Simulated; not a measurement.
# Polarisability and absorbance of two-dimensional TiSe2 (model structure)

Aim: how much light one layer of TiSe2 (model structure) absorbs, and at which energies. The structure is a model built here, which may or may not match a known phase.

Main program and level: unnamed code; DFT, PBE, plane-wave PAW, default files, scalar-relativistic, independent-particle optical response without local fields.

## (1) Set-up

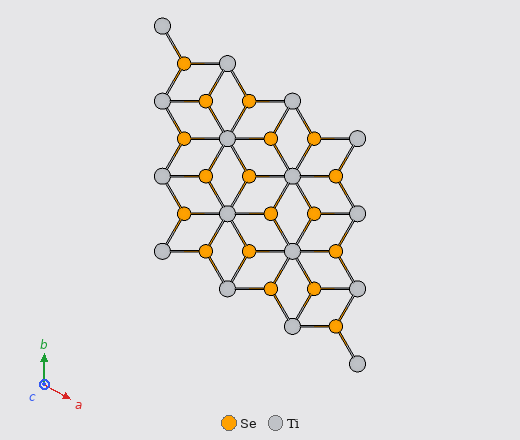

Start, viewed from above; selenium orange, titanium light grey. 3×3×1 cells are drawn. Some periodic images of atoms are drawn too.

The cell holds 3 atoms: 2 Se and 1 Ti. Cell: a = 3.676 Å, b = 3.676 Å, c = 29.815 Å, α = 90.0°, β = 90.0°, γ = 120.0°. All S replaced by Se in a single layer of TiS2. Vacuum lies along c. The height across the vacuum is the one that the program set for its solve, not the one typed.

Coordinates:

```cif
data_structure
_symmetry_space_group_name_H-M 'P 1'
_symmetry_Int_Tables_number 1
_cell_length_a 3.6757
_cell_length_b 3.6757
_cell_length_c 29.8154
_cell_angle_alpha 90.000
_cell_angle_beta 90.000
_cell_angle_gamma 120.000
_cell_volume 348.87
loop_
_atom_site_label
_atom_site_type_symbol
_atom_site_fract_x
_atom_site_fract_y
_atom_site_fract_z
_atom_site_occupancy
Se1 Se 0.66667 0.33333 0.36576 1
Se2 Se 0.33333 0.66667 0.26489 1
Ti3 Ti 0.00000 0.00000 0.31539 1
```

## (2) Relaxation

Spectra hang on bond lengths, so the cell is first brought to its minimum.

This step: DFT, PBE, plane-wave PAW, default files, scalar-relativistic, relaxation.

input.yaml

```yaml
crystal:
  lattice:
    - [3.67572825, 0.0, 0.0]
    - [-1.83786413, 3.18327404, 0.0]
    - [0.0, 0.0, 18.80316428]
  atoms:
    - { symbol: Se, position: [0.66666667, 0.33333333, 0.57997908] }
    - { symbol: Se, position: [0.33333333, 0.66666667, 0.42002092] }
    - { symbol: Ti, position: [0.0, 0.0, 0.50009908] }
  periodic: [true, true, false]
kpoints:
  mp_grid: { grid: [8, 8, 1] }
scf:
  occupations: { method: fermi_dirac, width: 0.05 }
hamiltonian:
  xc: pbe
  pseudopotentials: { kind: paw }
output:
  forces: true
  stress: true
relax:
  f_tol: 0.02
  max_steps: 50
  cell: {}
```

The run is started by

```console
> dft run input.yaml --threads 4 --pin off --max-ram 8192MiB --backend cpu --events-out ev --progress --plain --runs-dir out
```

Numbers of over 12 decimals in the logs are rounded to 6 here.

The program printed:

```text
Warning: crystal.periodic: the lattice vector that does not repeat stood 0.000° off the slab's normal, 18.803 Å along it as the deck builds it. The run solves the slab on a vector along the normal, 29.815 Å long, with every atom where it was (on the deck's vector they left 15.80 Å outside them, and the widest stretch free of ions among them is 1.51 Å). A fractional position that the run reports is one of the run's ce [...]
crystal.periodic: the lattice vector that does not repeat stood 0.000° off the slab's normal, 18.803 Å along it as the deck builds it. The run solves the slab on a vector along the normal, 29.815 Å long, with every atom where it was (on the deck's vector they left 15.80 Å outside them, and the widest stretch free of ions among them is 1.51 Å). A fractional position that the run reports is one of the run's cell, which [...]
Engine: dft, aarch64-unknown-linux-gnu
Pseudopotentials: kind: paw
Pseudopotential: Se, paw, valence charge 16, recommended cutoff 420 eV (normal), Se.paw
Pseudopotential: Ti, paw, valence charge 12, recommended cutoff 420 eV (normal), Ti.paw
Functional definition: PBE
  parameter kappa = 0.804
  parameter beta = 0.066725
  exchange = pbe_x(kappa = kappa, mu = beta*pi^2/3)
  correlation = pbe_c(beta = beta)
Crystal: 3 atoms, lattice volume = 348.866 Å³
Basis set: ecut = 420 eV, 6831 PW (Γ), exchange–correlation on 50×50×400 points (8 copies of the dense FFT grid, shifted against one another)
Bands: 27, of which v1, the nominal top of the filled ones, is band 22 counted from 1 (21 counted from 0)
Symmetry: 6 space group operations
Space group: P3m1 (ITA 156), of the structure as read, at distance tolerance 7.0e-5 Å
k-points: 10 of 64 (time reversal used)
Non-local potential: Se, projectors of the file, l = 0: 2, l = 1: 2, l = 2: 3, l = 3: 1
Non-local potential: Ti, projectors of the file, l = 0: 3, l = 1: 2, l = 2: 3, l = 3: 1
PAW form: soft (Blöchl's): semilocal exchange-correlation on the pseudo side does not see the compensation charge
PAW one-centre angular grid: Se, 590 points (default); XC on 64 Gauss nodes
PAW one-centre angular grid: Ti, 590 points (default); XC on 64 Gauss nodes
Initial density: superposition of atomic densities (neutral atoms: chi_scale 0, normalization atom), corrected by the library's trained network
Initial wavefunctions: pseudopotential atomic-orbital guess
Functional: x = pbe(κ = 0.804, μ = 0.219515), c = pbe(β = 0.066725)
SCF iter   1: F=—  HF=-13441.119542 eV  |F-HF|=—  |Δ(HF+E_count)|=         —  Δρ=1.03e-3  dr2=4.60e-3  ethr=1.77e-3  ⟨swp⟩=11.3  Hψ=1522  notcnv=0
preconditioner: auto → LDOS  [insulator: Δε(μ)=0.578 eV  Ē_g=6.716 eV  σ=0.050 eV  W_gap=0.67  n_scr=18 (ndim 8)  ℏωp=8.0 eV  f_vac=0.775  D(μ)=0.97/eV (n_scr^D=6)  ε∞_Penn≈2.4  β→1.0]
SCF iter   2: F=—  HF=-13441.117050 eV  |F-HF|=—  |Δ(HF+E_count)|=   2.49e-3  Δρ=7.68e-4  dr2=2.82e-3  ethr=1.05e-5  ⟨swp⟩=3.6  Hψ=770  notcnv=0
SCF iter   3: F=—  HF=-13441.116875 eV  |F-HF|=—  |Δ(HF+E_count)|=   1.75e-4  Δρ=4.08e-4  dr2=1.13e-3  ethr=6.42e-6  ⟨swp⟩=2.7  Hψ=478  notcnv=0
SCF iter   4: F=—  HF=-13441.116789 eV  |F-HF|=—  |Δ(HF+E_count)|=   8.59e-5  Δρ=1.52e-4  dr2=1.24e-4  ethr=2.56e-6  ⟨swp⟩=1.7  Hψ=303  notcnv=0
SCF iter   5: F=—  HF=-13441.116773 eV  |F-HF|=—  |Δ(HF+E_count)|=   1.65e-5  Δρ=2.26e-5  dr2=3.53e-6  ethr=2.81e-7  ⟨swp⟩=2.0  Hψ=343  notcnv=0
SCF iter   6: F=—  HF=-13441.116770 eV  |F-HF|=—  |Δ(HF+E_count)|=   2.23e-6  Δρ=5.05e-6  dr2=2.35e-7  ethr=8.01e-9  ⟨swp⟩=3.0  Hψ=464  notcnv=0
SCF iter   7: F=-13441.116771 eV  HF=-13441.116771 eV  |F-HF|=7.99e-8  |Δ(HF+E_count)|=   2.87e-7  Δρ=1.47e-6  dr2=6.77e-9  ethr=2.27e-10  ⟨swp⟩=6.9  Hψ=1071  notcnv=0
SCF 1 converged in 7 iterations: F = -13441.116771 eV  dr2 = 6.77e-9
  greatest PAW one-centre occupation: 1.000 electrons in one spin orbital (limit 2), on the Se atom at site 0 (counted from 0), in its partial waves of l = 2
relax step   1: F+E_penalty+E_count = -13441.11677068 eV  Δ(F+E_penalty+E_count) = +0.000e0 eV  max|allowed force component| = 1.060e-1 eV/Å  Δτ_max = 0.0000 Å  P = -2.883 N/m  Ω = 348.866 Å³  fix = [c, alpha, beta]  reactions: c -0.000 N/m  (7 SCF iters, dr2 threshold 1.00e-7 eV, accepted)
Crystal: 3 atoms, lattice volume = 327.942 Å³
Basis set: ecut = 420 eV, 6285 PW (Γ), exchange–correlation on 50×50×400 points (8 copies of the dense FFT grid, shifted against one another)
Initial density: handed on by an earlier stage of this run
Initial wavefunctions: those handed on with the density
iter 1 solved again at ethr=8.96e-5 eV; its pass at ethr=3.10e-3 eV (dr2=3.94e-2 eV) is discarded
SCF iter   1: F=—  HF=-13441.196475 eV  |F-HF|=—  |Δ(HF+E_count)|=         —  Δρ=1.96e-3  dr2=4.08e-2  ethr=8.96e-5  ⟨swp⟩=2.9  Hψ=1829  notcnv=0
preconditioner: auto → LDOS  [insulator: Δε(μ)=0.306 eV  Ē_g=6.885 eV  σ=0.050 eV  W_gap=0.58  n_scr=18 (ndim 8)  ℏωp=8.2 eV  f_vac=0.770  D(μ)=0.88/eV (n_scr^D=6)  ε∞_Penn≈2.4  β→1.0]
SCF iter   2: F=—  HF=-13441.205368 eV  |F-HF|=—  |Δ(HF+E_count)|=   8.89e-3  Δρ=3.09e-3  dr2=1.14e-1  ethr=8.96e-5  ⟨swp⟩=3.0  Hψ=492  notcnv=0  recentre
SCF iter   3: F=—  HF=-13441.191756 eV  |F-HF|=—  |Δ(HF+E_count)|=   1.36e-2  Δρ=8.64e-4  dr2=6.43e-3  ethr=8.96e-5  ⟨swp⟩=2.9  Hψ=439  notcnv=0
SCF iter   4: F=—  HF=-13441.191000 eV  |F-HF|=—  |Δ(HF+E_count)|=   7.56e-4  Δρ=1.59e-4  dr2=1.59e-4  ethr=1.46e-5  ⟨swp⟩=2.9  Hψ=453  notcnv=0
SCF iter   5: F=—  HF=-13441.191012 eV  |F-HF|=—  |Δ(HF+E_count)|=   1.18e-5  Δρ=2.05e-5  dr2=1.66e-6  ethr=3.61e-7  ⟨swp⟩=3.1  Hψ=442  notcnv=0
SCF iter   6: F=—  HF=-13441.191013 eV  |F-HF|=—  |Δ(HF+E_count)|=   1.11e-6  Δρ=7.38e-6  dr2=5.26e-7  ethr=6.82e-10  ⟨swp⟩=8.4  Hψ=1379  notcnv=0
SCF iter   7: F=-13441.191013 eV  HF=-13441.191013 eV  |F-HF|=4.38e-8  |Δ(HF+E_count)|=   4.48e-7  Δρ=3.23e-6  dr2=1.20e-7  ethr=6.82e-10  ⟨swp⟩=5.0  Hψ=870  notcnv=0
SCF 2 converged in 7 iterations: F = -13441.191013 eV  dr2 = 1.20e-7
  greatest PAW one-centre occupation: 1.000 electrons in one spin orbital (limit 2), on the Se atom at site 1 (counted from 0), in its partial waves of l = 2
relax step   2: F+E_penalty+E_count = -13441.19101349 eV  Δ(F+E_penalty+E_count) = -7.424e-2 eV  max|allowed force component| = 1.116e-1 eV/Å  Δτ_max = 0.0463 Å  P = -0.780 N/m  Ω = 327.942 Å³  energy of the carried Pulay correction = +2.909e-4 eV  fix = [c, alpha, beta]  reactions: c -0.000 N/m  (7 SCF iters, dr2 threshold 3.00e-7 eV, accepted)
Crystal: 3 atoms, lattice volume = 322.659 Å³
Basis set: ecut = 420 eV, 6261 PW (Γ), exchange–correlation on 50×50×400 points (8 copies of the dense FFT grid, shifted against one another)
iter 1 solved again at ethr=6.18e-5 eV; its pass at ethr=3.10e-3 eV (dr2=2.72e-2 eV) is discarded
SCF iter   1: F=—  HF=-13441.189630 eV  |F-HF|=—  |Δ(HF+E_count)|=         —  Δρ=1.71e-3  dr2=2.99e-2  ethr=6.18e-5  ⟨swp⟩=2.0  Hψ=1725  notcnv=0
preconditioner: auto → LDOS  [insulator: Δε(μ)=0.328 eV  Ē_g=7.035 eV  σ=0.050 eV  W_gap=0.58  n_scr=18 (ndim 8)  ℏωp=8.3 eV  f_vac=0.773  D(μ)=0.88/eV (n_scr^D=6)  ε∞_Penn≈2.4  β→1.0]
SCF iter   2: F=—  HF=-13441.196092 eV  |F-HF|=—  |Δ(HF+E_count)|=   6.46e-3  Δρ=3.11e-3  dr2=8.62e-2  ethr=6.18e-5  ⟨swp⟩=2.8  Hψ=408  notcnv=0  recentre
SCF iter   3: F=—  HF=-13441.186257 eV  |F-HF|=—  |Δ(HF+E_count)|=   9.83e-3  Δρ=3.50e-4  dr2=9.97e-4  ethr=6.18e-5  ⟨swp⟩=3.0  Hψ=476  notcnv=0
SCF iter   4: F=—  HF=-13441.186131 eV  |F-HF|=—  |Δ(HF+E_count)|=   1.25e-4  Δρ=5.40e-5  dr2=7.55e-6  ethr=2.27e-6  ⟨swp⟩=2.5  Hψ=394  notcnv=0
SCF iter   5: F=—  HF=-13441.186153 eV  |F-HF|=—  |Δ(HF+E_count)|=   2.14e-5  Δρ=1.58e-5  dr2=9.32e-7  ethr=1.72e-8  ⟨swp⟩=3.4  Hψ=584  notcnv=0
SCF iter   6: F=-13441.186154 eV  HF=-13441.186154 eV  |F-HF|=5.72e-8  |Δ(HF+E_count)|=   7.85e-7  Δρ=3.06e-6  dr2=4.30e-8  ethr=6.82e-10  ⟨swp⟩=6.9  Hψ=1160  notcnv=0
SCF 3 converged in 6 iterations: F = -13441.186154 eV  dr2 = 4.30e-8
relax step   3: F+E_penalty+E_count = -13441.18615367 eV  Δ(F+E_penalty+E_count) = +4.860e-3 eV  max|allowed force component| = 3.118e-1 eV/Å  Δτ_max = 0.0279 Å  P = +0.753 N/m  Ω = 322.659 Å³  energy of the carried Pulay correction = +3.672e-4 eV  fix = [c, alpha, beta]  (6 SCF iters, dr2 threshold 3.00e-7 eV, rejected (line search))
[...]
relax step   4: F+E_penalty+E_count = -13441.19438307 eV  Δ(F+E_penalty+E_count) = -3.370e-3 eV  max|allowed force component| = 1.141e-2 eV/Å  Δτ_max = 0.0041 Å  P = -0.259 N/m  Ω = 325.340 Å³  energy of the carried Pulay correction = +3.283e-4 eV  fix = [c, alpha, beta]  reactions: c -0.000 N/m  (10 SCF iters, accepted)
[...]
relax step   5: F+E_penalty+E_count = -13441.19487908 eV  Δ(F+E_penalty+E_count) = -4.960e-4 eV  max|allowed force component| = 3.050e-3 eV/Å  Δτ_max = 0.0031 Å  P = -0.008 N/m  Ω = 323.509 Å³  energy of the carried Pulay correction = +3.548e-4 eV  fix = [c, alpha, beta]  reactions: c -0.000 N/m  (5 SCF iters, dr2 threshold 9.93e-8 eV, accepted)
Basis set: ecut = 420 eV, 6261 PW (Γ), exchange–correlation on 48×48×400 points (8 copies of the dense FFT grid, shifted against one another)
Initial wavefunctions: pseudopotential atomic-orbital guess (no wavefunctions were taken with the density)
iter 1 solved again at ethr=2.13e-6 eV; its pass at ethr=3.10e-3 eV (dr2=9.36e-4 eV) is discarded
SCF iter   1: F=—  HF=-13441.194392 eV  |F-HF|=—  |Δ(HF+E_count)|=         —  Δρ=2.85e-5  dr2=4.67e-7  ethr=2.13e-6  ⟨swp⟩=5.0  Hψ=2348  notcnv=0
eigensolver tolerance schedule: the retry pair's looser diagonalisation over-reported the residual by 2003.75 of it (diagonalisation noise at an unbounded share of the residual, at the tolerance the schedule requests for it); recorded, not acted on — ethr = c·dr2/N_el stays at c = 1.0e-1
preconditioner: auto → LDOS  [insulator: Δε(μ)=0.286 eV  Ē_g=6.994 eV  σ=0.050 eV  W_gap=0.56  n_scr=18 (ndim 8)  ℏωp=8.3 eV  f_vac=0.772  D(μ)=0.88/eV (n_scr^D=6)  ε∞_Penn≈2.4  β→1.0]
SCF iter   2: F=—  HF=-13441.194445 eV  |F-HF|=—  |Δ(HF+E_count)|=   5.26e-5  Δρ=1.64e-5  dr2=1.00e-6  ethr=1.06e-9  ⟨swp⟩=4.6  Hψ=703  notcnv=0
SCF iter   3: F=—  HF=-13441.194444 eV  |F-HF|=—  |Δ(HF+E_count)|=   3.37e-7  Δρ=6.01e-6  dr2=1.50e-7  ethr=1.06e-9  ⟨swp⟩=2.6  Hψ=515  notcnv=0
SCF iter   4: F=—  HF=-13441.194444 eV  |F-HF|=—  |Δ(HF+E_count)|=   5.32e-8  Δρ=1.72e-6  dr2=1.83e-8  ethr=3.42e-10  ⟨swp⟩=2.6  Hψ=387  notcnv=0
SCF iter   5: F=—  HF=-13441.194444 eV  |F-HF|=—  |Δ(HF+E_count)|=   3.36e-9  Δρ=3.82e-7  dr2=2.34e-10  ethr=4.16e-11  ⟨swp⟩=2.9  Hψ=507  notcnv=0
SCF iter   6: F=—  HF=-13441.194444 eV  |F-HF|=—  |Δ(HF+E_count)|=   1.98e-9  Δρ=1.34e-7  dr2=2.32e-10  ethr=1.00e-12  ⟨swp⟩=3.5  Hψ=566  notcnv=0
SCF iter   7: F=-13441.194444 eV  HF=-13441.194444 eV  |F-HF|=3.93e-10  |Δ(HF+E_count)|=  4.86e-10  Δρ=3.00e-8  dr2=3.52e-12  ethr=1.00e-12  ⟨swp⟩=8.3  Hψ=1595  notcnv=0
SCF 6 converged in 7 iterations: F = -13441.194444 eV  dr2 = 3.52e-12
relax step   6: F+E_penalty+E_count = -13441.19444450 eV  Δ(F+E_penalty+E_count) = +4.346e-4 eV  max|allowed force component| = 2.885e-3 eV/Å  Δτ_max = 0.0000 Å  P = -0.004 N/m  Ω = 323.509 Å³  fix = [c, alpha, beta]  reactions: c -0.000 N/m  stress off target by 4.37e-3 N/m on what of the cell is left free  SCF on the basis re-selected at this cell (its energy is not comparable with the rows above)  (7 SCF iters)
basis re-selected at this cell: Δ(F+E_penalty+E_count) = +4.346e-4 eV, ΔP = +0.003 N/m vs the last step (what re-selecting the basis moved, of the pressure what is left beyond the Pulay correction that the steps carried, after the strain that the cell walked since its last selection, with what the two solves' SCF thresholds leave and, on support functions, any second-order correction that the steps lacked; it is no measure of the basis error at this ecutwfc). The dense FFT grid was sized anew with the basis: this SCF ran on 24×24×200 points, the steps before it on 25×25×200, so part of this shift can come from that change (see relax.cell in the input reference). [rest of the remark cut]
SCF converged after 7 iterations
Free energy (F): -13441.194444 eV
Harris-Foulkes:  -13441.194444 eV  (|F-HF|=3.93e-10)
Internal energy: -13441.187447 eV  (E = F + TS)
E sigma→0 (E₀):  -13441.190946 eV
Entropy (-TS):   -0.006997 eV (-2.332 meV/atom)
Fermi energy:    -5.373122 eV
--- Per-component energies (eV) ---
  E_band       = -1578.297698
  E_kinetic    = 508.353958
  E_local      = -99904.740898  (includes V_loc(G=0)·N_el)
  E_nonlocal   = -1185.261627
  E_hartree    = 49526.482649
  E_xc         = -306.446234
  E_vxc        = -318.970399  (∫ρ·V_xc dr)
  E_paw        = -4868.805882  (= ΣΔE_a)
  E_vpaw       = 269.356947  (= ΣTr[D̂ρ^β])
  E_aug_tail   = -0.001093  (compensation charges beyond the density's cutoff)
  E_ewald      = 42789.231680
  E_smearing   = -0.006997  (= −TS)
  E_closure    = 0.000000  (closes the sum)
  Σ components = -13441.194444   (vs F -13441.194444, Δ=0.00e0)
--- Forces (eV/Å), atoms counted from 1 ---
  atom   1  Se     0.00000000    -0.00000000    -0.00288445
  atom   2  Se    -0.00000000     0.00000000     0.00283602
  atom   3  Ti    -0.00000000     0.00000000     0.00004860
  max |Σ_I F_I| component: 1.64e-7 eV/Å
--- 2D stress c σ (N/m, compression-positive) ---
       -0.004369      -0.000000       0.000000
       -0.000000      -0.004369      -0.000000
        0.000000      -0.000000      -0.000000
  P = ½ c Tr σ = -0.0044 N/m
--- Relaxed structure (5 steps of the walk, 4 accepted, 1 SCFs on fresh bases) ---
  F+E_penalty+E_count = -13441.19444450 eV   max|allowed force component| = 2.885e-3 eV/Å   (the final SCF, on the basis selected at the relaxed cell)
  cell:  # Å, volume = 323.5086 Å³
    - [3.539623, 2.7798601039287266e-9, 0]
    - [-1.769811, 3.065403, 0]
    - [0, 0, 29.815439]
  atoms:
    - { symbol: Se, position: [0.666667, 0.333333, 0.367285] }
    - { symbol: Se, position: [0.333333, 0.666667, 0.263409] }
    - { symbol: Ti, position: [0, 0, 0.315347] }
```

Run time: 12 s. Hardware: 4 threads of Arm Neoverse V2, shared host; peak memory 0.6 GiB; 42 s of CPU time.

With the open boundary the program solves in a cell lengthened to 29.8 Å along the normal; volumes below are of that cell.

Relaxation path:

```
step  energy less that of the first step (eV)  largest force component (eV/Å)  volume (Å³)
   1                                   0.0000                          0.1060       348.87
   2                                  -0.0742                          0.1116       327.94
   3                                  -0.0694                          0.3118       322.66
   4                                  -0.0776                          0.0114       325.34
   5                                  -0.0781                          0.0031       323.51
  6*                                  -0.0777                          0.0029       323.51
```

Relaxation steps marked * repeat the geometry before them on a plane-wave basis chosen anew for their cell, so energy and pressure can jump there. Relaxation step 3 was tried and not accepted.

Forces are held to the 6 operations that the run works with; a distortion that breaks them can't arise in this run.

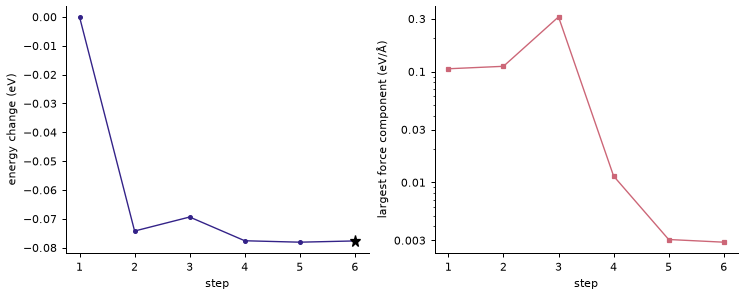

Energy and largest force along the relaxation. Stars mark steps on a basis chosen anew.

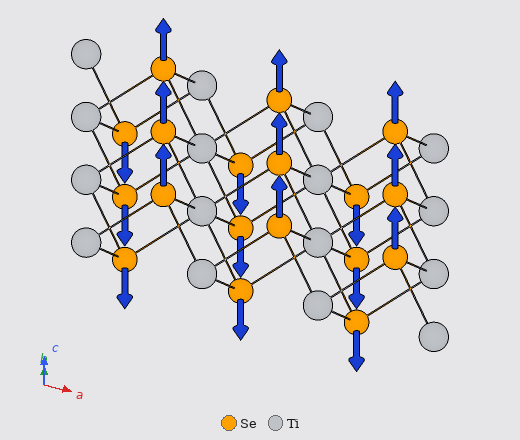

Displacements in the relaxation, exaggerated, measured against the changing cell; the longest in the cell stands for 0.05 Å. 3×3×1 cells are drawn. Some periodic images of atoms are drawn too.

```
cell as run  before  after  change
      a (Å)   3.676  3.540  -3.7 %
      b (Å)   3.676  3.540  -3.7 %
```

The atoms that moved most (Å, along periodic axes as changes of fractional coordinates times the final cell, across vacuum about the mean position):

```
atom     dx     dy      dz  length
 Se1  0.000  0.000   0.045   0.045
 Se2  0.000  0.000  -0.044   0.044
```

The relaxed structure:

```xyz
3
Lattice="3.5396 0.0000 0.0000 -1.7698 3.0654 0.0000 0.0000 0.0000 29.8154" Properties=species:S:1:pos:R:3
Se    1.7698    1.0218   10.9507
Se    0.0000    2.0436    7.8537
Ti    0.0000    0.0000    9.4022
```

The relaxation ends with a largest force component of 0.0029 eV/Å.

(Continued in part 2 of 2.)

[Logs are printed without paths, hosts, clocks, repeated set-up lines and the standing remarks that a program may print on its own settings, such as how far it seeks lower states.]

[Hosts, paths, dates, database ids (printed as entryN), source tags and the programs' standing remarks are cut or masked in the printed files.]
